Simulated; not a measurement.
**Run report: C4H12ClGaN2, molecular dynamics (part 1 of 3)**

- system: C4H12ClGaN2, SMILES C[N](C)[Ga]([Cl])[N](C)C
- method: RKS revPBE/6-31G*

The geometry comes from this level: PBE0-D4/def2-TZVP. Figures and captions count atoms from 1; the log counts them from 0 in places.

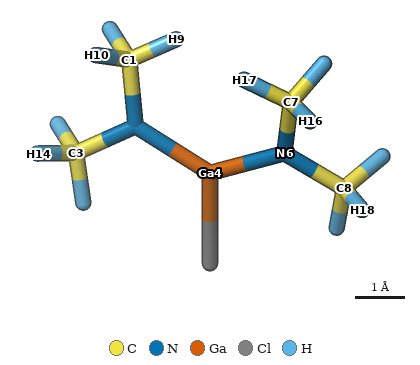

The structure as given in the input (stick view, seen at a tilt; atoms are numbered from 1 in the order of the input). Sticks mark near contacts. Bond lengths as drawn: Cl–Ga 2.15 Å, C–H 1.09 to 1.10 Å, C–N 1.44 Å and Ga–N 1.81 Å.

### The input
```yaml
crystal:
  periodic: [false, false, false]
  atoms:
    - {symbol: C, position_ang: [0.378356, -1.947126, 1.087005]}
    - {symbol: N, position_ang: [0.670449, -1.467611, -0.238517]}
    - {symbol: C, position_ang: [1.478229, -2.381093, -1.006529]}
    - {symbol: Ga, position_ang: [0.100393, 0.114226, -0.909484]}
    - {symbol: Cl, position_ang: [0.344368, 0.378603, -3.031126]}
    - {symbol: N, position_ang: [-0.649031, 1.501673, -0.020254]}
    - {symbol: C, position_ang: [-0.674154, 1.637471, 1.412641]}
    - {symbol: C, position_ang: [-1.289938, 2.596047, -0.704642]}
    - {symbol: H, position_ang: [-0.314860, -1.284993, 1.608019]}
    - {symbol: H, position_ang: [1.285942, -2.038369, 1.702536]}
    - {symbol: H, position_ang: [-0.088942, -2.941903, 1.049847]}
    - {symbol: H, position_ang: [0.989919, -3.361969, -1.098371]}
    - {symbol: H, position_ang: [1.649037, -1.998010, -2.013601]}
    - {symbol: H, position_ang: [2.458489, -2.546300, -0.535891]}
    - {symbol: H, position_ang: [-1.698539, 1.601921, 1.812995]}
    - {symbol: H, position_ang: [-0.238471, 2.598298, 1.722990]}
    - {symbol: H, position_ang: [-0.096611, 0.849933, 1.899106]}
    - {symbol: H, position_ang: [-0.821125, 3.556021, -0.444527]}
    - {symbol: H, position_ang: [-1.220474, 2.473279, -1.786411]}
    - {symbol: H, position_ang: [-2.354838, 2.669401, -0.439484]}
basis:
  gaussian: {orbitals: "6-31G*"}
hamiltonian: {xc: {name: revPBE}}
md: {timestep: 1 fs, n_steps: 30, ensemble: nvt_langevin, temperature: 700, initial_velocities: maxwell_boltzmann, friction: 0.01, seed: 344}
```

Run on 4 CPU threads, shared host.

Launched with:
```bash
dft run in.yaml --threads 4 --pin off --events-out ev --progress --plain --max-ram 46080MiB --backend cpu
```

### What the program printed
```
Functional definition: revPBE
  name "revPBE"
  cite "Zhang & Yang, Phys. Rev. Lett. 80, 890 (1998) doi:10.1103/PhysRevLett.80.890"
  cite "Perdew, Burke & Ernzerhof, Phys. Rev. Lett. 77, 3865 (1996) doi:10.1103/PhysRevLett.77.3865"
  parameter kappa = 1.245
  parameter beta = 0.06672455060314922
  exchange = pbe_x(kappa = kappa, mu = beta*pi^2/3)
  correlation = pbe_c(beta = beta)
2179 factors; their error is unknown
mean field evaluation 1: about -72190.2999 eV, gradient 9.4e1 eV
mean field evaluation 2: about -72100.5987 eV, gradient 2.0e2 eV
mean field evaluation 4: about -72209.4587 eV, gradient 1.4e1 eV
mean field evaluation 8: about -72209.8757 eV, gradient 4.3e-1 eV
mean field evaluation 16: about -72209.7546 eV, gradient 4.0e-3 eV
mean field -72209.75463615 eV, -2653.6595373490 hartree, gradient 2.1e-5 eV, S^2 0.000000; 0 other end points of the search recorded, 0 dependent functions left out
the calculation of the forces begins
reference -72209.75468955 eV, -2653.6595393114 hartree; 49, 49 occupied and 119, 119 virtual orbitals, 2179 factors
md step     0: t =     0.00 fs  T =   665.0 K  F+E_penalty+E_count = -72209.75463615 eV  E_kin = 1.719158 eV  (31 SCF iters)
these checks for a lower state are left out or cut short: starts, cluster_reference, orbital_swaps, neighbouring_geometries, increment
2179 factors; their error is unknown
mean field -72209.52305256 eV, -2653.6510268088 hartree, gradient 9.7e-6 eV, S^2 0.000000; 0 other end points of the search recorded, 0 dependent functions left out
the calculation of the forces begins
reference -72209.52310610 eV, -2653.6510287763 hartree; 49, 49 occupied and 119, 119 virtual orbitals, 2179 factors
md step     1: t =     1.00 fs  T =   586.8 K  F+E_penalty+E_count = -72209.52305256 eV  E_kin = 1.517076 eV  (31 SCF iters)
[... from here on the SCF iterations and repeated set-up lines of each step are left out, up to the last step ...]
md step     2: t =     2.00 fs  T =   423.7 K  F+E_penalty+E_count = -72209.13367525 eV  E_kin = 1.095388 eV  (33 SCF iters)
md step     3: t =     3.00 fs  T =   367.8 K  F+E_penalty+E_count = -72209.00975937 eV  E_kin = 0.950836 eV  (33 SCF iters)
md step     4: t =     4.00 fs  T =   388.8 K  F+E_penalty+E_count = -72209.11992759 eV  E_kin = 1.005024 eV  (32 SCF iters)
md step     5: t =     5.00 fs  T =   430.2 K  F+E_penalty+E_count = -72209.16950654 eV  E_kin = 1.112093 eV  (33 SCF iters)
md step     6: t =     6.00 fs  T =   368.1 K  F+E_penalty+E_count = -72209.07822619 eV  E_kin = 0.951622 eV  (32 SCF iters)
md step     7: t =     7.00 fs  T =   312.4 K  F+E_penalty+E_count = -72208.92770572 eV  E_kin = 0.807696 eV  (32 SCF iters)
md step     8: t =     8.00 fs  T =   298.4 K  F+E_penalty+E_count = -72208.85891316 eV  E_kin = 0.771447 eV  (33 SCF iters)
md step     9: t =     9.00 fs  T =   369.1 K  F+E_penalty+E_count = -72209.00109846 eV  E_kin = 0.954148 eV  (33 SCF iters)
md step    10: t =    10.00 fs  T =   498.8 K  F+E_penalty+E_count = -72209.29224134 eV  E_kin = 1.289515 eV  (33 SCF iters)
md step    11: t =    11.00 fs  T =   555.1 K  F+E_penalty+E_count = -72209.49236810 eV  E_kin = 1.435109 eV  (32 SCF iters)
md step    12: t =    12.00 fs  T =   548.6 K  F+E_penalty+E_count = -72209.44569235 eV  E_kin = 1.418198 eV  (33 SCF iters)
md step    13: t =    13.00 fs  T =   471.9 K  F+E_penalty+E_count = -72209.23226752 eV  E_kin = 1.220018 eV  (32 SCF iters)
md step    14: t =    14.00 fs  T =   388.1 K  F+E_penalty+E_count = -72209.05447971 eV  E_kin = 1.003351 eV  (32 SCF iters)
md step    15: t =    15.00 fs  T =   359.1 K  F+E_penalty+E_count = -72209.03570400 eV  E_kin = 0.928277 eV  (33 SCF iters)
md step    16: t =    16.00 fs  T =   372.5 K  F+E_penalty+E_count = -72209.06570537 eV  E_kin = 0.962976 eV  (33 SCF iters)
md step    17: t =    17.00 fs  T =   376.3 K  F+E_penalty+E_count = -72209.02420322 eV  E_kin = 0.972822 eV  (32 SCF iters)
md step    18: t =    18.00 fs  T =   361.7 K  F+E_penalty+E_count = -72208.89679181 eV  E_kin = 0.934938 eV  (32 SCF iters)
md step    19: t =    19.00 fs  T =   322.1 K  F+E_penalty+E_count = -72208.80404964 eV  E_kin = 0.832653 eV  (53 SCF iters)
md step    20: t =    20.00 fs  T =   348.3 K  F+E_penalty+E_count = -72208.89249777 eV  E_kin = 0.900521 eV  (32 SCF iters)
md step    21: t =    21.00 fs  T =   422.4 K  F+E_penalty+E_count = -72209.12334886 eV  E_kin = 1.091945 eV  (33 SCF iters)
md step    22: t =    22.00 fs  T =   476.6 K  F+E_penalty+E_count = -72209.28032236 eV  E_kin = 1.232023 eV  (33 SCF iters)
md step    23: t =    23.00 fs  T =   436.2 K  F+E_penalty+E_count = -72209.19804002 eV  E_kin = 1.127766 eV  (32 SCF iters)
md step    24: t =    24.00 fs  T =   359.3 K  F+E_penalty+E_count = -72208.95907358 eV  E_kin = 0.928974 eV  (33 SCF iters)
md step    25: t =    25.00 fs  T =   344.8 K  F+E_penalty+E_count = -72208.82306187 eV  E_kin = 0.891268 eV  (32 SCF iters)
md step    26: t =    26.00 fs  T =   396.4 K  F+E_penalty+E_count = -72208.88885844 eV  E_kin = 1.024717 eV  (32 SCF iters)
md step    27: t =    27.00 fs  T =   462.0 K  F+E_penalty+E_count = -72209.00500652 eV  E_kin = 1.194247 eV  (33 SCF iters)
md step    28: t =    28.00 fs  T =   443.1 K  F+E_penalty+E_count = -72208.99683070 eV  E_kin = 1.145417 eV  (33 SCF iters)
md step    29: t =    29.00 fs  T =   385.4 K  F+E_penalty+E_count = -72208.87416933 eV  E_kin = 0.996391 eV  (33 SCF iters)
these checks for a lower state are left out or cut short: starts, cluster_reference, orbital_swaps, neighbouring_geometries, increment
2179 factors; their error is unknown
mean field evaluation 256: about -72208.7743 eV, gradient 3.4e-3 eV
mean field -72208.77427324 eV, -2653.6235096763 hartree, gradient 1.4e-5 eV, S^2 0.000000; 0 other end points of the search recorded, 0 dependent functions left out
the calculation of the forces begins
reference -72208.77432790 eV, -2653.6235116853 hartree; 49, 49 occupied and 119, 119 virtual orbitals, 2179 factors
2179 factors; their error is unknown
mean field -72208.77427324 eV, -2653.6235096763 hartree, gradient 1.0e-5 eV, S^2 0.000000; 1 other end points of the search recorded, 0 dependent functions left out
the calculation of the forces begins
reference -72208.77432790 eV, -2653.6235116853 hartree; 49, 49 occupied and 119, 119 virtual orbitals, 2179 factors
md step    30: t =    30.00 fs  T =   350.0 K  F+E_penalty+E_count = -72208.77427324 eV  E_kin = 0.904905 eV  (53 SCF iters)
```

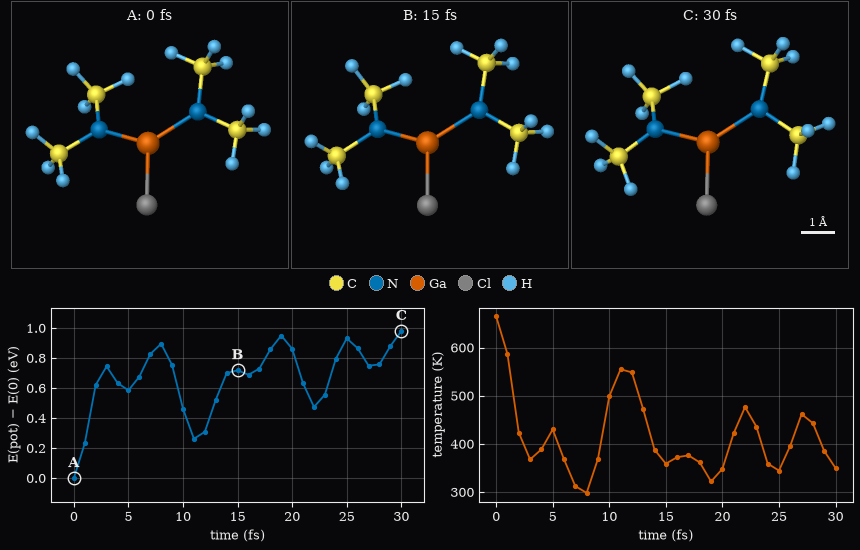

Frames of the molecular dynamics (ball-and-stick, seen at a tilt) above the curves, on which the letters mark them. The trajectory kept here has 31 frames over 30 fs. The temperature starts at 665 K, ranges from 298 to 665 K and averages 389 K over the second half. The potential energy ends 0.980 eV above its first value. After an unweighted best fit of the last frame on the first, the root-mean-square displacement is 0.29 Å, and H18 has moved furthest (0.50 Å).

```
Total energy: -72208.77432790 eV, -2653.6235116853 hartree
Atom 0 at     0.354908    -2.204702     1.003346 Å, force    -3.149834     0.208333     0.508628 eV/Å
Atom 1 at     0.668609    -1.637563    -0.278999 Å, force    -1.223790     2.457736    -0.229212 eV/Å
Atom 2 at     1.373222    -2.426363    -1.227527 Å, force     1.910580     0.308330    -0.219631 eV/Å
Atom 3 at     0.078967     0.099335    -0.891112 Å, force     0.218188    -0.620358     1.006790 eV/Å
Atom 4 at     0.264338     0.413158    -3.073710 Å, force    -0.048361    -0.032151     0.224489 eV/Å
Atom 5 at    -0.532516     1.613443     0.060831 Å, force    -0.610915     0.080782    -0.675650 eV/Å
Atom 6 at    -0.552002     1.910984     1.492293 Å, force     1.846632    -1.398743     1.457383 eV/Å
Atom 7 at    -1.330950     2.568260    -0.747294 Å, force    -0.672304     0.348071    -0.599651 eV/Å
Atom 8 at    -0.323947    -1.471236     1.647572 Å, force     1.111029    -1.295758    -1.226314 eV/Å
Atom 9 at     1.201438    -2.425699     1.619380 Å, force     1.248711    -0.329055     0.631068 eV/Å
Atom 10 at    -0.251312    -3.189749     0.856033 Å, force     0.676918     1.105417     0.381348 eV/Å
Atom 11 at     1.115949    -3.450106    -1.219492 Å, force    -1.098784    -1.978223     0.351835 eV/Å
Atom 12 at     1.073294    -2.115158    -2.266489 Å, force     1.217940     0.127324     0.533427 eV/Å
Atom 13 at     2.496370    -2.515383    -0.901356 Å, force    -1.012539     0.621618    -1.294676 eV/Å
Atom 14 at    -1.526172     1.897236     2.023697 Å, force    -0.388022    -0.070996    -0.549395 eV/Å
Atom 15 at    -0.080138     2.896130     1.784992 Å, force    -0.123259    -0.417938    -0.568725 eV/Å
Atom 16 at     0.077682     1.096003     2.061503 Å, force    -0.843707     1.266325    -0.922596 eV/Å
Atom 17 at    -0.801910     3.505316    -0.962525 Å, force     0.595302     0.399572     0.273403 eV/Å
Atom 18 at    -1.563861     2.220643    -1.829445 Å, force    -0.104336    -0.037999     1.752749 eV/Å
Atom 19 at    -2.245745     2.919857    -0.155301 Å, force     0.450551    -0.742289    -0.835270 eV/Å
Dipole moment:    -0.127856    -0.073226     0.539456 e Å
```

### Trajectory as extended XYZ (Å, eV, eV/Å), 24 of the 31 frames kept, from step=0 to step=30
```
20
Properties=species:S:1:pos:R:3:forces:R:3 step=0 time_fs=0.0 energy=-72209.75464 temperature=665.0
C     0.3784   -1.9471    1.0870   -0.0849  -0.0556   0.2707
N     0.6704   -1.4676   -0.2385   -0.0077  -0.0115   0.0027
C     1.4782   -2.3811   -1.0065    0.1673  -0.1451  -0.1927
Ga    0.1004    0.1142   -0.9095    0.0051   0.0055  -0.0443
Cl    0.3444    0.3786   -3.0311    0.0725   0.0786  -0.6307
N    -0.6490    1.5017   -0.0203    0.0067   0.0103   0.0070
C    -0.6742    1.6375    1.4126    0.0206  -0.0140   0.2880
C    -1.2899    2.5960   -0.7046   -0.1239   0.1920  -0.1841
H    -0.3149   -1.2850    1.6080   -0.2352   0.2002   0.1786
H     1.2859   -2.0384    1.7025    0.3211  -0.0462   0.2421
H    -0.0889   -2.9419    1.0498   -0.1742  -0.3656   0.0089
H     0.9899   -3.3620   -1.0984   -0.1638  -0.3657  -0.0452
H     1.6490   -1.9980   -2.0136    0.0686   0.1180  -0.3384
H     2.4585   -2.5463   -0.5359    0.3670  -0.0721   0.1575
H    -1.6985    1.6019    1.8130   -0.3683  -0.0050   0.1680
H    -0.2385    2.5983    1.7230    0.1575   0.3476   0.1359
H    -0.0966    0.8499    1.8991    0.1949  -0.2440   0.1727
H    -0.8211    3.5560   -0.4445    0.1595   0.3611   0.0826
H    -1.2205    2.4733   -1.7864    0.0121  -0.0305  -0.3634
H    -2.3548    2.6694   -0.4395   -0.3948   0.0419   0.0841
20
Properties=species:S:1:pos:R:3:forces:R:3 step=1 time_fs=1.0 energy=-72209.52305 temperature=586.8
C     0.3674   -1.9529    1.0823    2.2171  -0.3289   0.4507
N     0.6769   -1.4777   -0.2373   -0.3149   0.3510   0.0049
C     1.4831   -2.3814   -1.0122   -1.7855  -1.1718  -0.5893
Ga    0.1020    0.1133   -0.9094    0.0129  -0.0572   0.1052
Cl    0.3412    0.3822   -3.0332    0.0666   0.0769  -0.5873
N    -0.6442    1.5061   -0.0114   -0.0722   0.2118  -0.2044
C    -0.6755    1.6469    1.4136   -0.6702   0.6099   0.7317
C    -1.2972    2.6009   -0.7114    1.5434   0.8917   1.2816
H    -0.3035   -1.3380    1.6177   -1.0535   1.1151   0.6818
H     1.3044   -2.0663    1.7191   -0.4577   0.1942  -0.2971
H    -0.0498   -2.9368    1.0591   -0.7071  -1.3348  -0.1786
H     0.9844   -3.4034   -1.1119    0.2258   0.6531   0.0503
H     1.6068   -1.9986   -2.0168    0.3113   0.1878  -0.5761
H     2.4157   -2.5642   -0.5467    1.7598  -0.1920   0.6543
H    -1.7128    1.5991    1.8417    0.1655   0.1268  -0.1940
H    -0.2319    2.6114    1.7442   -0.0623   0.0934  -0.0671
H    -0.1170    0.8822    1.9200    0.5968  -0.7903   0.3281
H    -0.7924    3.5970   -0.4858   -0.4052  -0.6208   0.0092
H    -1.2064    2.4580   -1.7488   -0.0347  -0.2372  -1.8856
H    -2.3277    2.6634   -0.4328   -1.3360   0.2213   0.2817
20
Properties=species:S:1:pos:R:3:forces:R:3 step=3 time_fs=3.0 energy=-72209.00976 temperature=367.8
C     0.3530   -1.9667    1.0739    3.5782  -0.8364   1.0463
N     0.6859   -1.4958   -0.2370   -0.7249   0.7815   0.1088
C     1.4880   -2.3857   -1.0258   -3.1311  -1.8976  -1.1256
Ga    0.1045    0.1112   -0.9097    0.0068  -0.1080   0.3536
Cl    0.3353    0.3896   -3.0366    0.0583   0.0674  -0.5119
N    -0.6348    1.5134    0.0066   -0.2460   0.6056  -0.7528
C    -0.6765    1.6660    1.4144   -0.8200   1.1302   1.8977
C    -1.3075    2.6137   -0.7213    2.8286   1.2472   2.0174
H    -0.3106   -1.3989    1.6543   -1.2882   1.3924   0.6539
H     1.3163   -2.1157    1.7469   -1.0334   0.5813  -0.8110
H     0.0085   -2.9709    1.0760   -1.0088  -1.5850  -0.4195
H     0.9754   -3.4544   -1.1381    0.5325   1.5187   0.1778
H     1.5272   -1.9915   -2.0425    0.6939   0.0086  -0.2542
H     2.3891   -2.6005   -0.5487    2.4838  -0.1895   0.6902
H    -1.7204    1.5961    1.8874    0.5829   0.3320  -0.6404
H    -0.2144    2.6428    1.7769   -0.4673  -0.4350  -0.4325
H    -0.1326    0.9251    1.9652    0.7887  -1.0132   0.2003
H    -0.7541    3.6579   -0.5674   -1.0012  -1.6220   0.1236
H    -1.1794    2.4126   -1.7312   -0.3025  -0.3428  -2.5034
H    -2.3177    2.6693   -0.3996   -1.5304   0.3646   0.1818
```

The run behind this (20 atoms in its input) needed 2.4 min of wall time on 4 threads of AMD EPYC 7R13. The machine was shared with other jobs. The program was a development build.
